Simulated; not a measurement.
# I_Cl in NaCl: formation energy and charge states

I on a Cl site (I_Cl) in NaCl (Fm3̄m), in a supercell of 54 atoms. The total energies were computed with HSE06. Formation energies are given with chemical potentials of the pure elements. For Cl that is the Cl-rich limit. Other conditions shift all charge states alike, by an amount that depends on the compounds of I too. The solid line is the lowest formation energy, dotted lines continue each charge state, and the slope is the charge.

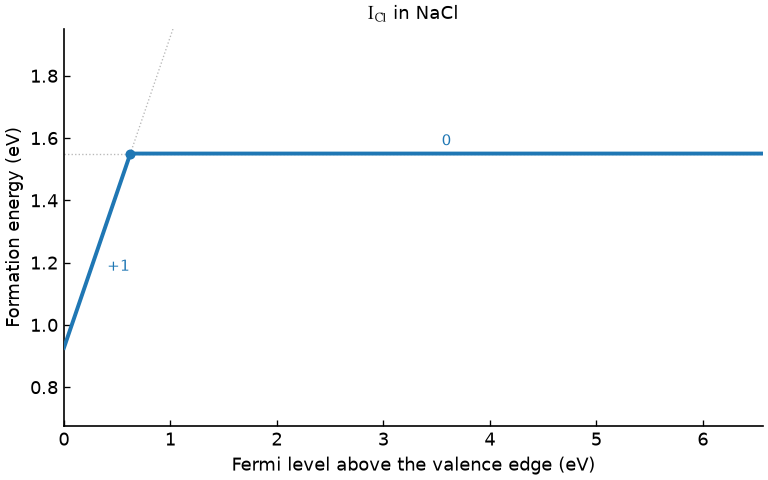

From the valence edge to the conduction edge the lowest charge state goes +1 → 0. The transition level is ε(+1/0) = 0.62 eV, counted from the valence edge.

| charge state | formation energy at the valence edge (eV) | at the conduction edge (eV) |
| --- | --- | --- |
| +1 | 0.93 | 7.49 |
| 0 | 1.55 | 1.55 |

Charge states from +1 to −1 were run. In charge state −1 carriers would sit in a band of the host, so it is left out. Charged states carry corrections for the periodic images and the potential's zero, of up to 0.51 eV. The gap is 6.57 eV in HSE06; for gaps this wide it too falls short as a rule. I is taken from the pure element. If one of its compounds is more stable under these conditions, the defect costs more, by the same amount in every charge state.

Measured cost of this study's runs, whether or not they are used above, all on 4 threads of Arm Neoverse V1, shared host:

| run | level | formula | atoms | charge | k-mesh | cutoff | wall time |
| --- | --- | --- | --- | --- | --- | --- | --- |
| relaxation of atoms, from a saved state | HSE06, spin-polarised | Na27ICl26 | 54 | -1 | 1×1×1 | 420 eV | 3.9 min |
| relaxation of atoms, from a saved state | HSE06 | Na27ICl26 | 54 | 0 | 1×1×1 | 420 eV | 1.8 min |
| relaxation of atoms, from a saved state | HSE06, spin-polarised | Na27ICl26 | 54 | +1 | 1×1×1 | 420 eV | 27 min |
| SCF and fields at the nuclei, from a saved state | HSE06, spin-polarised | Na27ICl26 | 54 | -1 | 1×1×1 | 420 eV | 13 min |
| SCF, from a saved state | HSE06 | Na27ICl26 | 54 | 0 | 1×1×1 | 420 eV | 5 min |
| SCF and fields at the nuclei, from a saved state | HSE06, spin-polarised | Na27ICl26 | 54 | +1 | 1×1×1 | 420 eV | 21 min |
| SCF | HSE06 | NaCl | 54 | 0 | 1×1×1 | 420 eV | 3.6 min |
| SCF | HSE06 | NaCl | 2 | 0 | 6×6×6 | 420 eV | 4 s |
| place-levels (post-processing) | HSE06 | Na27ICl26 | 54 | 0 | – | – | 0.23 s |

Each time is that of one step. Some steps read the files of earlier runs, which need not all be listed here.
